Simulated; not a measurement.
**Run report: SiNH$_{9}$O$_{2}$, geometry relaxation (part 1 of 3)**

SiNH$_{9}$O$_{2}$, computed with RKS PBE0-D4/def2-TZVP.

The geometry is a transition state displaced along its imaginary mode. The reaction was set up to form Si1–N7, H6–O9 and O2–H8 and to break Si1–O2, H6–N7 and H8–O9 (atoms counted from 1 in the order of the input); sticks are drawn by distance alone. Figures and captions count atoms from 1; the log counts them from 0 in places.

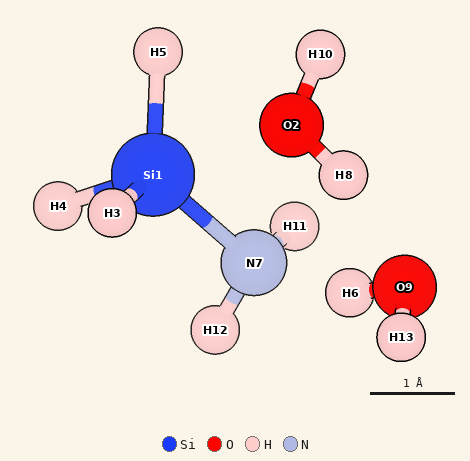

*The structure as given in the input (ball-and-stick view, seen at a tilt; atoms are numbered from 1 in the order of the input).*

Bond lengths as drawn: H–N 1.01 Å, H–O 0.86 to 0.96 Å, H–Si 1.49 to 1.51 Å and N–Si 1.78 Å.

### The input
```yaml
crystal:
  periodic: [false, false, false]
  atoms:
    - {symbol: Si, position_ang: [-0.820610, 0.093710, -1.076836]}
    - {symbol: O, position_ang: [-0.682345, -1.154669, 0.696134]}
    - {symbol: H, position_ang: [-0.321197, -1.170969, -1.683735]}
    - {symbol: H, position_ang: [-0.945604, 0.952260, -2.284852]}
    - {symbol: H, position_ang: [-2.240798, 0.169768, -0.572505]}
    - {symbol: H, position_ang: [1.271965, 0.146271, 0.753611]}
    - {symbol: N, position_ang: [0.419399, 1.060892, -0.240342]}
    - {symbol: H, position_ang: [0.066895, -1.004242, 1.108919]}
    - {symbol: O, position_ang: [1.493056, -0.379451, 1.403206]}
    - {symbol: H, position_ang: [-1.421253, -1.011829, 1.284984]}
    - {symbol: H, position_ang: [0.030801, 1.778984, 0.359339]}
    - {symbol: H, position_ang: [0.979702, 1.544046, -0.929303]}
    - {symbol: H, position_ang: [2.169988, -1.024771, 1.181281]}
basis:
  gaussian: {orbitals: def2-TZVP}
hamiltonian: {xc: pbe0, dispersion: d4}
relax: {f_tol: 0.005, max_steps: 200}
```

Run on 8 threads of Arm Neoverse V2, 23 GiB of memory available, shared host.

Run as:
```bash
dft run in.yaml --threads 8 --pin off --events-out ev --progress --plain --max-ram 19148MiB
```

### The program's output
```
Functional definition: PBE0
  name "PBE0"
  cite "Adamo & Barone, J. Chem. Phys. 110, 6158 (1999) doi:10.1063/1.478522"
  cite "Perdew, Burke & Ernzerhof, Phys. Rev. Lett. 77, 3865 (1996) doi:10.1103/PhysRevLett.77.3865"
  parent pbe
  parameter a = 0.25
  parameter kappa = 0.804
  parameter beta = 0.06672455060314922
  exchange = (1 - a)*pbe_x(kappa = kappa, mu = beta*pi^2/3) + a*exact_x
  correlation = pbe_c(beta = beta)
1121 factors; their error is unknown
mean field evaluation 1: about -13589.3068 eV, gradient 8.5e1 eV
mean field evaluation 2: about -13577.2372 eV, gradient 1.1e2 eV
mean field evaluation 4: about -13600.9464 eV, gradient 2.3e0 eV
mean field evaluation 8: about -13600.9598 eV, gradient 2.4e-2 eV
mean field evaluation 16: about -13600.9966 eV, gradient 1.3e-4 eV
mean field -13600.99656540 eV, -499.8274046918 hartree, gradient 1.8e-5 eV, S^2 0.000000; 0 other end points of the search recorded, 0 dependent functions left out
the calculation of the forces begins
reference -13600.99659617 eV, -499.8274058227 hartree; 23, 23 occupied and 161, 161 virtual orbitals, 1121 factors
relax step   1: F+E_penalty+E_count = -13601.18146140 eV  Δ(F+E_penalty+E_count) = +0.000e0 eV  max|allowed force component| = 7.570e0 eV/Å  Δτ_max = 0.0000 Å  (27 SCF iters, accepted)
these checks for a lower state are left out or cut short: starts, cluster_reference, orbital_swaps, neighbouring_geometries, increment
1121 factors; their error is unknown
mean field -13602.21514055 eV, -499.8721865025 hartree, gradient 9.2e-6 eV, S^2 0.000000; 0 other end points of the search recorded, 0 dependent functions left out
[... from here on the field's lines of each further geometry are left out, up to the last ...]
relax step   2: F+E_penalty+E_count = -13602.39284678 eV  Δ(F+E_penalty+E_count) = -1.211e0 eV  max|allowed force component| = 1.297e0 eV/Å  Δτ_max = 0.1917 Å  (30 SCF iters, accepted)
relax step   3: F+E_penalty+E_count = -13602.48537206 eV  Δ(F+E_penalty+E_count) = -9.253e-2 eV  max|allowed force component| = 3.196e-1 eV/Å  Δτ_max = 0.0869 Å  (29 SCF iters, accepted)
relax step   4: F+E_penalty+E_count = -13602.55134797 eV  Δ(F+E_penalty+E_count) = -6.598e-2 eV  max|allowed force component| = 7.473e-1 eV/Å  Δτ_max = 0.1366 Å  (30 SCF iters, accepted)
relax step   5: F+E_penalty+E_count = -13602.59386314 eV  Δ(F+E_penalty+E_count) = -4.252e-2 eV  max|allowed force component| = 5.709e-1 eV/Å  Δτ_max = 0.2000 Å  (28 SCF iters, accepted)
relax step   6: F+E_penalty+E_count = -13602.64015863 eV  Δ(F+E_penalty+E_count) = -4.630e-2 eV  max|allowed force component| = 2.211e-1 eV/Å  Δτ_max = 0.1998 Å  (28 SCF iters, accepted)
relax step   7: F+E_penalty+E_count = -13602.58631930 eV  Δ(F+E_penalty+E_count) = +5.384e-2 eV  max|allowed force component| = 2.317e0 eV/Å  Δτ_max = 0.1928 Å  (36 SCF iters, rejected (line search))
relax step   8: F+E_penalty+E_count = -13602.65468139 eV  Δ(F+E_penalty+E_count) = -1.452e-2 eV  max|allowed force component| = 2.003e-1 eV/Å  Δτ_max = 0.0964 Å  (29 SCF iters, accepted)
relax step   9: F+E_penalty+E_count = -13602.66304040 eV  Δ(F+E_penalty+E_count) = -8.359e-3 eV  max|allowed force component| = 6.689e-1 eV/Å  Δτ_max = 0.0968 Å  (29 SCF iters, accepted)
relax step  10: F+E_penalty+E_count = -13602.68335795 eV  Δ(F+E_penalty+E_count) = -2.032e-2 eV  max|allowed force component| = 1.149e-1 eV/Å  Δτ_max = 0.1500 Å  (29 SCF iters, accepted)
relax step  11: F+E_penalty+E_count = -13602.69112165 eV  Δ(F+E_penalty+E_count) = -7.764e-3 eV  max|allowed force component| = 6.697e-1 eV/Å  Δτ_max = 0.1951 Å  (29 SCF iters, accepted)
relax step  12: F+E_penalty+E_count = -13602.71452398 eV  Δ(F+E_penalty+E_count) = -2.340e-2 eV  max|allowed force component| = 3.164e-1 eV/Å  Δτ_max = 0.0739 Å  (29 SCF iters, accepted)
relax step  13: F+E_penalty+E_count = -13602.72320598 eV  Δ(F+E_penalty+E_count) = -8.682e-3 eV  max|allowed force component| = 5.269e-1 eV/Å  Δτ_max = 0.1957 Å  (29 SCF iters, accepted)
relax step  14: F+E_penalty+E_count = -13602.73569321 eV  Δ(F+E_penalty+E_count) = -1.249e-2 eV  max|allowed force component| = 4.773e-1 eV/Å  Δτ_max = 0.1150 Å  (29 SCF iters, accepted)
relax step  15: F+E_penalty+E_count = -13602.74279491 eV  Δ(F+E_penalty+E_count) = -7.102e-3 eV  max|allowed force component| = 1.895e-1 eV/Å  Δτ_max = 0.0651 Å  (29 SCF iters, accepted)
relax step  16: F+E_penalty+E_count = -13602.74613386 eV  Δ(F+E_penalty+E_count) = -3.339e-3 eV  max|allowed force component| = 1.284e-1 eV/Å  Δτ_max = 0.0444 Å  (29 SCF iters, accepted)
relax step  17: F+E_penalty+E_count = -13602.74692268 eV  Δ(F+E_penalty+E_count) = -7.888e-4 eV  max|allowed force component| = 1.501e-1 eV/Å  Δτ_max = 0.0603 Å  (29 SCF iters, accepted)
relax step  18: F+E_penalty+E_count = -13602.74960112 eV  Δ(F+E_penalty+E_count) = -2.678e-3 eV  max|allowed force component| = 4.146e-2 eV/Å  Δτ_max = 0.0529 Å  (28 SCF iters, accepted)
relax step  19: F+E_penalty+E_count = -13602.75149848 eV  Δ(F+E_penalty+E_count) = -1.897e-3 eV  max|allowed force component| = 8.734e-2 eV/Å  Δτ_max = 0.0889 Å  (29 SCF iters, accepted)
relax step  20: F+E_penalty+E_count = -13602.75289772 eV  Δ(F+E_penalty+E_count) = -1.399e-3 eV  max|allowed force component| = 1.616e-1 eV/Å  Δτ_max = 0.1563 Å  (28 SCF iters, accepted)
relax step  21: F+E_penalty+E_count = -13602.75613453 eV  Δ(F+E_penalty+E_count) = -3.237e-3 eV  max|allowed force component| = 1.317e-1 eV/Å  Δτ_max = 0.0627 Å  (29 SCF iters, accepted)
relax step  22: F+E_penalty+E_count = -13602.75318735 eV  Δ(F+E_penalty+E_count) = +2.947e-3 eV  max|allowed force component| = 9.257e-1 eV/Å  Δτ_max = 0.1950 Å  (29 SCF iters, rejected (line search))
relax step  23: F+E_penalty+E_count = -13602.76192956 eV  Δ(F+E_penalty+E_count) = -5.795e-3 eV  max|allowed force component| = 4.015e-2 eV/Å  Δτ_max = 0.0975 Å  (28 SCF iters, accepted)
relax step  24: F+E_penalty+E_count = -13602.76461156 eV  Δ(F+E_penalty+E_count) = -2.682e-3 eV  max|allowed force component| = 2.666e-1 eV/Å  Δτ_max = 0.0981 Å  (29 SCF iters, accepted)
relax step  25: F+E_penalty+E_count = -13602.76528787 eV  Δ(F+E_penalty+E_count) = -6.763e-4 eV  max|allowed force component| = 5.986e-1 eV/Å  Δτ_max = 0.1185 Å  (28 SCF iters, accepted)
relax step  26: F+E_penalty+E_count = -13602.76978786 eV  Δ(F+E_penalty+E_count) = -4.500e-3 eV  max|allowed force component| = 2.103e-1 eV/Å  Δτ_max = 0.0531 Å  (29 SCF iters, accepted)
relax step  27: F+E_penalty+E_count = -13602.77327023 eV  Δ(F+E_penalty+E_count) = -3.482e-3 eV  max|allowed force component| = 3.223e-2 eV/Å  Δτ_max = 0.0748 Å  (28 SCF iters, accepted)
relax step  28: F+E_penalty+E_count = -13602.77562707 eV  Δ(F+E_penalty+E_count) = -2.357e-3 eV  max|allowed force component| = 1.011e-1 eV/Å  Δτ_max = 0.1444 Å  (28 SCF iters, accepted)
relax step  29: F+E_penalty+E_count = -13602.77697200 eV  Δ(F+E_penalty+E_count) = -1.345e-3 eV  max|allowed force component| = 6.215e-2 eV/Å  Δτ_max = 0.0325 Å  (30 SCF iters, accepted)
relax step  30: F+E_penalty+E_count = -13602.77769751 eV  Δ(F+E_penalty+E_count) = -7.255e-4 eV  max|allowed force component| = 2.235e-1 eV/Å  Δτ_max = 0.0736 Å  (29 SCF iters, accepted)
relax step  31: F+E_penalty+E_count = -13602.77823459 eV  Δ(F+E_penalty+E_count) = -5.371e-4 eV  max|allowed force component| = 8.266e-2 eV/Å  Δτ_max = 0.0116 Å  (29 SCF iters, accepted)
relax step  32: F+E_penalty+E_count = -13602.77841429 eV  Δ(F+E_penalty+E_count) = -1.797e-4 eV  max|allowed force component| = 1.657e-2 eV/Å  Δτ_max = 0.0234 Å  (30 SCF iters, accepted)
relax step  33: F+E_penalty+E_count = -13602.77853764 eV  Δ(F+E_penalty+E_count) = -1.234e-4 eV  max|allowed force component| = 1.215e-2 eV/Å  Δτ_max = 0.0093 Å  (30 SCF iters, accepted)
relax step  34: F+E_penalty+E_count = -13602.77859565 eV  Δ(F+E_penalty+E_count) = -5.800e-5 eV  max|allowed force component| = 7.437e-3 eV/Å  Δτ_max = 0.0142 Å  (29 SCF iters, accepted)
relax step  35: F+E_penalty+E_count = -13602.77863376 eV  Δ(F+E_penalty+E_count) = -3.812e-5 eV  max|allowed force component| = 7.464e-3 eV/Å  Δτ_max = 0.0176 Å  (30 SCF iters, accepted)
relax step  36: F+E_penalty+E_count = -13602.77865296 eV  Δ(F+E_penalty+E_count) = -1.920e-5 eV  max|allowed force component| = 7.987e-3 eV/Å  Δτ_max = 0.0138 Å  (30 SCF iters, accepted)
the calculation of the forces begins
reference -13602.62551181 eV, -499.8872673682 hartree; 23, 23 occupied and 161, 161 virtual orbitals, 1121 factors
relax step  37: F+E_penalty+E_count = -13602.77866111 eV  Δ(F+E_penalty+E_count) = -8.153e-6 eV  max|allowed force component| = 4.161e-3 eV/Å  Δτ_max = 0.0052 Å  (31 SCF iters, accepted)
1121 factors; their error is unknown
mean field evaluation 288: about -13602.6255 eV, gradient 3.7e-2 eV
```

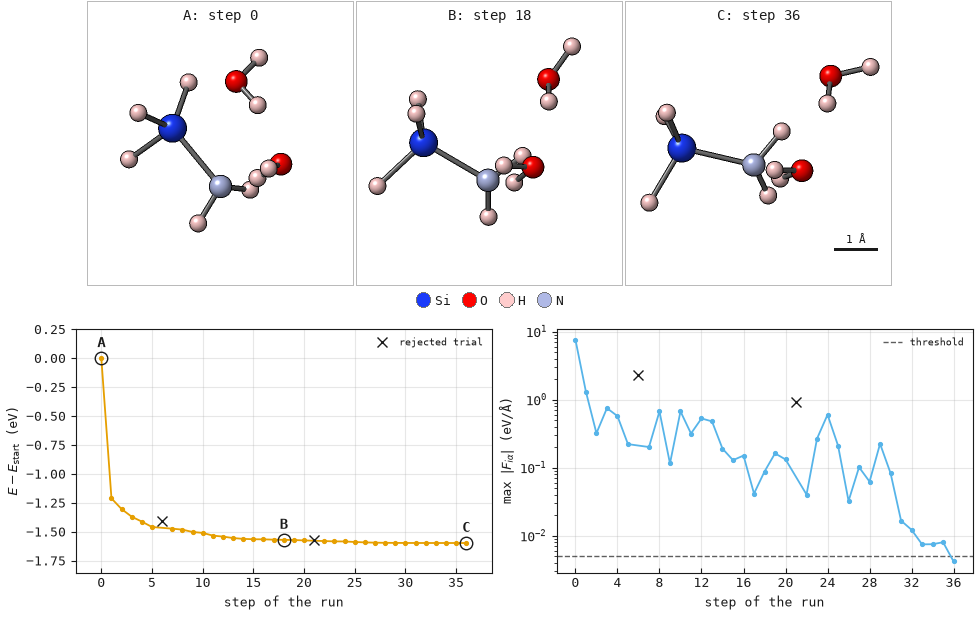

*Frames of the relaxation (ball-and-stick view, seen at a tilt) above the curves, on which the letters mark them (the first geometry is step 0 here and step 1 in the log).*

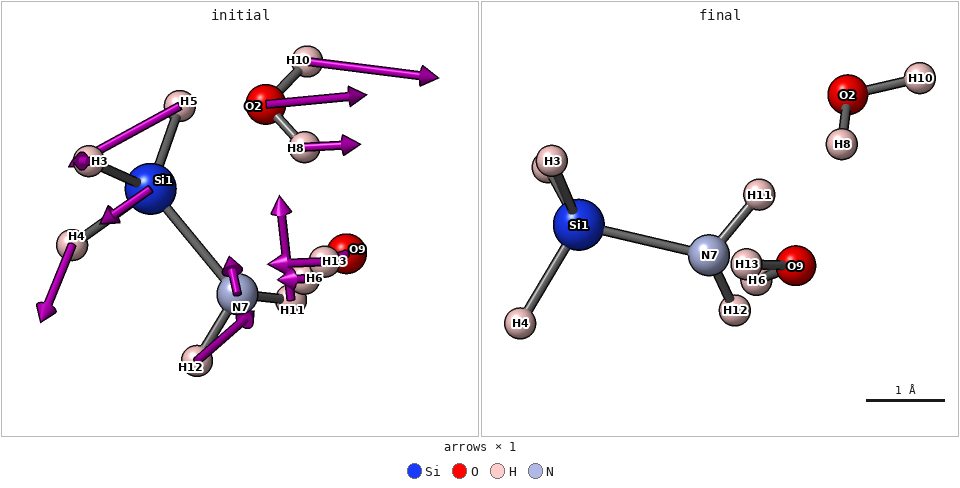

*Before (left) and after (right) the relaxation, at one scale (ball-and-stick view, seen at a tilt). The pink arrows give the displacements, at true length.*

The largest move after the best rigid fit is that of H10, 1.77 Å. By element the largest moves are H 1.77 Å, O 1.33 Å, Si 0.84 Å, N 0.61 Å. Among the contacts that change: H6–O9 0.864 → 0.980 Å, O2–H8 0.869 → 0.975 Å, Si1–N7 1.781 → 1.734 Å, Si1–H5 1.509 → 1.491 Å. Among the angles that change: H3–Si1–H5 119.6° → 108.2°, H4–Si1–N7 97.3° → 107.4°, H3–Si1–H4 100.8° → 109.9°. The energy falls by 1.597 eV in 36 geometry steps. The largest force component goes from 7.6 to 0.0042 eV/Å. The line search rejected the trial steps at points 6, 21 (counted from 0) and went back. (Atoms are counted from 1 in the order of the input.)

```
mean field -13602.62547850 eV, -499.8872661443 hartree, gradient 2.2e-5 eV, S^2 0.000000; 1 other end points of the search recorded, 0 dependent functions left out
the calculation of the forces begins
reference -13602.62551181 eV, -499.8872673682 hartree; 23, 23 occupied and 161, 161 virtual orbitals, 1121 factors
Total energy: -13602.77869442 eV, -499.8928967253 hartree
Atom 0 at    -0.643505     0.405779    -1.861493 Å, force    -0.000700    -0.002867    -0.002956 eV/Å
Atom 1 at    -0.802439    -0.834863     1.993557 Å, force     0.002751    -0.000235     0.003928 eV/Å
Atom 2 at    -0.484064    -1.069643    -1.913878 Å, force    -0.000576     0.001591    -0.000030 eV/Å
Atom 3 at     0.260192     1.048497    -2.850982 Å, force    -0.001214    -0.000708     0.000818 eV/Å
Atom 4 at    -2.047935     0.735262    -2.236907 Å, force     0.001569    -0.000224     0.000535 eV/Å
Atom 5 at     1.342213    -0.044372     0.438903 Å, force     0.000225    -0.001063     0.000229 eV/Å
Atom 6 at    -0.152813     0.939156    -0.286332 Å, force     0.001912     0.004161     0.001856 eV/Å
Atom 7 at     0.154874    -0.971876     1.867649 Å, force    -0.000462     0.000402    -0.003343 eV/Å
Atom 8 at     1.795538    -0.653081     1.059431 Å, force    -0.000120     0.000641    -0.000272 eV/Å
Atom 9 at    -0.933459    -0.729017     2.937161 Å, force    -0.003009    -0.000167    -0.000600 eV/Å
Atom 10 at    -0.676777     0.563178     0.504352 Å, force    -0.000302    -0.002066    -0.000136 eV/Å
Atom 11 at    -0.026851     1.934724    -0.168440 Å, force     0.000144     0.000275     0.000096 eV/Å
Atom 12 at     2.215026    -1.323743     0.516880 Å, force    -0.000217     0.000262    -0.000124 eV/Å
Dipole moment:     0.094522     0.151429     0.019345 e Å
```

### Trajectory as extended XYZ (Å, eV, eV/Å), 37 frames, from step=1 to step=37
```
13
Properties=species:S:1:pos:R:3:forces:R:3 step=1 energy=-13601.18146
Si   -0.8206    0.0937   -1.0768   -0.3327   0.2467  -0.3824
O    -0.6823   -1.1547    0.6961   -7.3391  -1.7871  -3.6313
H    -0.3212   -1.1710   -1.6837   -0.0292   0.0730   0.1071
H    -0.9456    0.9523   -2.2849   -0.1670   0.1336  -0.4997
H    -2.2408    0.1698   -0.5725    0.3373  -0.0534  -0.0515
H     1.2720    0.1463    0.7536   -1.4313   4.9944  -6.3251
N     0.4194    1.0609   -0.2403   -0.4672   0.5549  -0.6308
H     0.0669   -1.0042    1.1089    6.4686   1.1450   3.8853
O     1.4931   -0.3795    1.4032    3.2263  -5.8208   7.5698
H    -1.4213   -1.0118    1.2850   -0.1095  -0.0301   0.1414
H     0.0308    1.7790    0.3593   -0.0324  -0.0120   0.0479
H     0.9797    1.5440   -0.9293   -0.0401   0.1505  -0.0920
H     2.1700   -1.0248    1.1813   -0.0837   0.4052  -0.1387
13
Properties=species:S:1:pos:R:3:forces:R:3 step=2 energy=-13602.39285
Si   -0.8470    0.1356   -1.1388   -0.2050   0.1528  -0.4247
O    -0.7700   -1.1520    0.6973   -0.8095  -0.3460  -0.3025
H    -0.3490   -1.1460   -1.7007   -0.0016   0.0476   0.1065
H    -1.0115    0.9476   -2.3999    0.0160   0.0546  -0.0602
H    -2.2411    0.1915   -0.6033    0.1336   0.0499  -0.0607
H     1.3831    0.1444    0.8010    0.1248   0.5635  -0.9634
N     0.4006    1.0897   -0.2875   -0.0814   0.1293  -0.1748
H     0.0714   -1.0587    1.1661    0.7001   0.0105   0.5979
O     1.6134   -0.4764    1.5097    0.1666  -0.8532   1.2973
H    -1.5013   -1.0121    1.3002    0.0496   0.0126   0.1362
H     0.0028    1.7654    0.3577   -0.0015  -0.0809   0.0156
H     0.9145    1.6341   -0.9739   -0.0396   0.0002   0.0780
H     2.3342   -1.0631    1.2723   -0.0520   0.2589  -0.2453
13
Properties=species:S:1:pos:R:3:forces:R:3 step=3 energy=-13602.48537
Si   -0.8628    0.1524   -1.1964    0.0889   0.2681  -0.3196
O    -0.7980   -1.1478    0.7395   -0.0296  -0.2432   0.2366
H    -0.3612   -1.1480   -1.7020   -0.0668   0.0228   0.0829
H    -0.9943    0.9638   -2.4681    0.0617  -0.0484   0.0345
H    -2.2534    0.2353   -0.6774    0.0701  -0.0522   0.0471
H     1.4308    0.1405    0.8025    0.1111  -0.2044  -0.0891
N     0.3777    1.0794   -0.3035   -0.0526   0.2465  -0.1710
H     0.0772   -1.1264    1.2026   -0.2342   0.0904  -0.0393
O     1.6365   -0.5151    1.5201    0.0012  -0.0515   0.2339
H    -1.4982   -0.9742    1.3738    0.1534  -0.0335   0.0471
H    -0.0301    1.7047    0.3877    0.0410  -0.1388  -0.0456
H     0.8737    1.6782   -0.9597   -0.0693  -0.0394   0.1213
H     2.4021   -1.0428    1.2807   -0.0748   0.1835  -0.1387
```

Run time: the PBE0-D4/def2-TZVP run behind this (13 atoms in its input) needed 44 s on 8 threads of Arm Neoverse V2. The machine was shared, and the program was a development build.
